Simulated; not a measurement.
# MgF+ (singlet): one geometry, many settings at distance F1–Mg2 = 3.118 Å

What do other methods and options give for MgF+ (singlet) at this geometry, and how long do they take?

Program: an electronic-structure code, Gaussian basis. Level of theory: the settings change from run to run. These are calculated values, not measurements.

41 further runs of the same task are left out: 22 for a known fault of the program, 15 that didn't finish, 4 set aside as unsound or not needed. Runs told in other sessions of the task aren't counted.

### 1 The geometry

The geometry derives from a PBE0/def2-TZVP stationary point (not a proven minimum). One bond is set to the value named and the two fragments are kept rigid.

2 atoms, charge 1, spin multiplicity 1.

Atoms are counted from 1 here; the program's logs count them from 0.

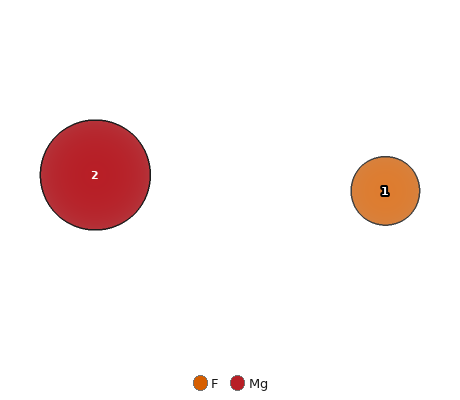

The structure; fluorine orange, magnesium red; atoms are numbered from 1 in the order of the file.

### 2 CCSDT(Q)/cc-pVDZ

in.yaml

```yaml
crystal:
  periodic: [false, false, false]
  atoms:
    - {symbol: F, position_ang: [0.000000, 0.000000, 0.000000]}
    - {symbol: Mg, position_ang: [0.000000, 0.000000, 3.118000]}
basis:
  gaussian: {orbitals: cc-pVDZ}
total_charge: 1
magnetization: {spin_polarized: false}
hamiltonian: {xc: {name: r2SCAN}, pseudopotentials: {relativity: scalar}}
correlation: {method: ccsdt_q, electrons: all}
scf: {lower_state_search: off}
```

Run with:

```
dft run in.yaml --threads 1 --pin off --events-out ev --progress --plain --max-ram 2393MiB
```

The log of the run (excerpt; [...] marks lines left out):

```text
Functional definition: r2SCAN
  name "r2SCAN"
  cite "Furness, Kaplan, Ning, Perdew & Sun, J. Phys. Chem. Lett. 11, 8208 (2020) doi:10.1021/acs.jpclett.0c02405"
  cite "Furness, Kaplan, Ning, Perdew & Sun, J. Phys. Chem. Lett. 11, 9248 (2020) doi:10.1021/acs.jpclett.0c03077"
  parent r2scan
[...]
506 factors; integrals over basis functions are off by at most 8.6e-8 eV
[...]
mean field -8157.83879493 eV, -299.7950461320 hartree, gradient 5.9e-6 eV, S^2 0.000000; 0 other end points of the search recorded, 0 dependent functions left out
reference -8134.97562114 eV, -298.9548399923 hartree; 10, 10 occupied and 22, 22 virtual orbitals, 506 factors
second order -8.12527752 eV of doubles, -0.37112048 eV of singles
cycle   1  -6.91217731 eV  change   -3.2e-1 eV  update   1.0e-1
[...]
cycle  28  -8.36815997 eV  change   -9.5e-8 eV  update   1.8e-7
perturbative correction -0.05381596 eV, -0.0019777000 hartree
WARN: these amplitudes may be one of several solutions (largest doubles amplitude 0.64, level shift 7.26 eV)
Total energy: -8143.39759706 eV, -299.2643418989 hartree
Relativity: scalar
Checks for a lower state left out: stability, starts, cluster_reference, orbital_swaps, neighbouring_geometries, increment
```

It took 25 s on 1 thread of AMD EPYC 7B13, shared host; peak memory 0.42 GiB.

From the report: correlation -8.4220 eV; T1 0.044; largest double amplitude 0.64. The orbitals are Kohn-Sham ones, so correlation energy and T1 don't compare with those on Hartree-Fock orbitals. The report flags that the cluster equations may have other roots.

### 3 CCSDT on UHF/aug-cc-pVDZ

in.yaml

```yaml
crystal:
  periodic: [false, false, false]
  atoms:
    - {symbol: F, position_ang: [0.000000, 0.000000, 0.000000]}
    - {symbol: Mg, position_ang: [0.000000, 0.000000, 3.118000]}
basis:
  gaussian: {orbitals: aug-cc-pVDZ}
total_charge: 1
magnetization: {spin_polarized: true, initial_magnetization: 0}
correlation: {method: ccsdt, electrons: outside_noble_gas, diis_vectors: 1}
scf: {lower_state_search: off}
```

The command is unchanged.

The log of the run (excerpt; [...] marks lines left out):

```text
Functional definition: HF
  name "HF"
  cite "Fock, Z. Phys. 61, 126 (1930) doi:10.1007/BF01340294"
  parent pbe
[...]
829 factors; integrals over basis functions are off by at most 1.4e-7 eV
[...]
mean field -8126.09587347 eV, -298.6285152845 hartree, gradient 5.4e-6 eV, S^2 0.000000; 0 other end points of the search recorded, 0 dependent functions left out
6 core orbitals not correlated: weight in the atoms' cores, before any rotation towards them, 1.000 or more for the frozen orbitals, at most 0.000 for the correlated occupied ones
reference -8126.09587347 eV, -298.6285152845 hartree; 4, 4 occupied and 40, 40 virtual orbitals, 829 factors
second order -7.44262345 eV of doubles, -0.00000000 eV of singles
cycle   1  -6.35902244 eV  change    9.7e-1 eV  update   3.4e-1
[...]
cycle  25  -7.97426319 eV  change   -5.9e-8 eV  update   1.2e-7
WARN: these amplitudes may be one of several solutions (largest doubles amplitude 0.59, level shift 0.49 eV)
Total energy: -8134.07013667 eV, -298.9215640517 hartree
Checks for a lower state left out: stability, starts, cluster_reference, orbital_swaps, neighbouring_geometries, increment
```

Wall time 39 s (1 thread of AMD EPYC 7B13, shared host); peak memory 0.25 GiB.

From the report: ⟨S²⟩ of the determinant 0.000 (pure singlet: 0.00); correlation -7.9743 eV; T1 0.149; largest double amplitude 0.59. The report flags that the cluster equations may have other roots.

### 4 CASSCF(6,7)/cc-pVDZ

in.yaml

```yaml
crystal:
  periodic: [false, false, false]
  atoms:
    - {symbol: F, position_ang: [0.000000, 0.000000, 0.000000]}
    - {symbol: Mg, position_ang: [0.000000, 0.000000, 3.118000]}
basis:
  gaussian: {orbitals: cc-pVDZ}
total_charge: 1
correlation: {active_space: {window: {electrons: 6, orbitals: 7}, states: [{multiplicity: 1, weights: [0.5, 1, 0.5, 1]}, {multiplicity: 3, weights: [1]}]}}
accuracy: high
```

The command is unchanged.

The log of the run:

```text
Functional definition: HF
  name "HF"
  cite "Fock, Z. Phys. 61, 126 (1930) doi:10.1007/BF01340294"
  parent pbe
  exchange = exact_x
  correlation = 0
556 factors; integrals over basis functions are off by at most 3.2e-9 eV
mean field evaluation 1: about -8113.6265 eV, gradient 8.3e1 eV
mean field evaluation 2: about -8113.6269 eV, gradient 8.3e1 eV
mean field evaluation 4: about -8116.8795 eV, gradient 6.9e1 eV
mean field evaluation 8: about -8125.5430 eV, gradient 4.3e0 eV
mean field evaluation 16: about -8125.5827 eV, gradient 1.7e-8 eV
mean field evaluation 32: about -8125.2826 eV, gradient 5.6e0 eV
mean field -8125.58266442 eV, -298.6096551997 hartree, gradient 1.9e-8 eV, S^2 0.000000; 1 other end points of the search recorded, 0 dependent functions left out
reference -8125.58266442 eV, -298.6096551997 hartree; 10, 10 occupied and 22, 22 virtual orbitals, 556 factors
state -8130.52480853 eV, -298.7912756457 hartree
state -8130.52435804 eV, -298.7912590906 hartree
state -8130.49942504 eV, -298.7903428197 hartree
state -8126.24262746 eV, -298.6339083940 hartree
state -8130.54300759 eV, -298.7919444491 hartree
Total energy: -8129.45552747 eV, -298.7519802916 hartree
```

Run time: 5.5 s. Hardware: 1 thread of AMD EPYC 7B13, shared host.

From the report: 1,225 determinants; active occupations (of the averaged states) 1.85, 1.74, 1.61, 0.76, 0.02, 0.01, 0.01.

### 5 BCCD on UHF/cc-pVDZ

in.yaml

```yaml
crystal:
  periodic: [false, false, false]
  atoms:
    - {symbol: F, position_ang: [0.000000, 0.000000, 0.000000]}
    - {symbol: Mg, position_ang: [0.000000, 0.000000, 3.118000]}
basis:
  gaussian: {orbitals: cc-pVDZ}
total_charge: 1
magnetization: {spin_polarized: true, initial_magnetization: 0}
hamiltonian: {pseudopotentials: {relativity: scalar}}
correlation: {method: bccd, electrons: all, diis_vectors: 12}
accuracy: high
output: {forces: true}
```

Launched as before.

The log of the run (excerpt; [...] marks lines left out):

```text
Functional definition: HF
  name "HF"
  cite "Fock, Z. Phys. 61, 126 (1930) doi:10.1007/BF01340294"
  parent pbe
[...]
556 factors; integrals over basis functions are off by at most 3.2e-9 eV
[...]
mean field -8139.03850474 eV, -299.1041482108 hartree, gradient 5.6e-9 eV, S^2 1.002379; 15 other end points of the search recorded, 0 dependent functions left out
determinant -8139.03850474 eV, -299.1041482108 hartree, with singles and doubles -8143.33288288 eV, -299.2619636967 hartree
determinant -8138.92716357 eV, -299.1000564982 hartree, with singles and doubles -8143.24390192 eV, -299.2586937065 hartree
determinant -8135.37805482 eV, -298.9696291573 hartree, with singles and doubles -8142.52265074 eV, -299.2321882147 hartree
determinant -8134.57827203 eV, -298.9402376818 hartree, with singles and doubles -8138.84632015 eV, -299.0970855572 hartree
determinant -8139.03850474 eV, -299.1041482108 hartree, with singles and doubles -8143.33835706 eV, -299.2621648691 hartree
determinant -8138.92716357 eV, -299.1000564982 hartree, with singles and doubles -8143.25903567 eV, -299.2592498615 hartree
reference -8139.03850474 eV, -299.1041482108 hartree; 10, 10 occupied and 22, 22 virtual orbitals, 556 factors
second order -4.00357078 eV of doubles, -0.00000000 eV of singles
cycle   1  -4.29750776 eV  change    2.3e-3 eV  update   2.1e-3
[...]
cycle  24  -4.29697258 eV  change   5.4e-10 eV  update   1.3e-9
[...]
Total energy: -8143.33547732 eV, -299.2620590405 hartree
Relativity: scalar
Atom 0 at     0.000000     0.000000     0.000000 Å, force     0.000000    -0.000000     0.122635 eV/Å
Atom 1 at     0.000000     0.000000     3.118000 Å, force    -0.000000     0.000000    -0.122635 eV/Å
Dipole moment:    -0.000000    -0.000000     1.201606 e Å
```

Wall time 14 s (1 thread of AMD EPYC 7B13, shared host).

From the report: ⟨S²⟩ of the determinant 1.002 (pure singlet: 0.00); correlation -4.2970 eV; largest double amplitude 0.05. The determinant of BCCD (⟨S²⟩ 1.00) is far from a pure spin state, so its energy mixes those of several spin states; that is harmless only where they are near-degenerate.

### 6 All runs side by side

 † marks a result that the program doubts.

| level | correlated | functions | energy (eV) | time |
| --- | --- | --- | --- | --- |
| CCSDT(Q)/cc-pVDZ (on r2SCAN orbitals, relativity set) † | all | 32 | -8143.3976 | 25 s |
| CCSDT on UHF/aug-cc-pVDZ † | outside noble gas | 50 | -8134.0701 | 39 s |
| CASSCF(6,7)/cc-pVDZ (mean of several states) |  | 32 | -8129.4555 | 5.5 s |
| BCCD on UHF/cc-pVDZ (relativity set) | all | 32 | -8143.3355 | 14 s |

### 7 What came out

| quantity | value |
| --- | --- |
| runs | 4 |
| quickest | CASSCF(6,7)/cc-pVDZ (mean of several states), 5.5 s |
| slowest | CCSDT on UHF/aug-cc-pVDZ †, 39 s |

What this shows: Total energies in different bases, with other cores or another treatment of relativity can't be set against each other. CCSDT on UHF/aug-cc-pVDZ † took 7 times as long as CASSCF(6,7)/cc-pVDZ (mean of several states); the jobs differ in more than the method.
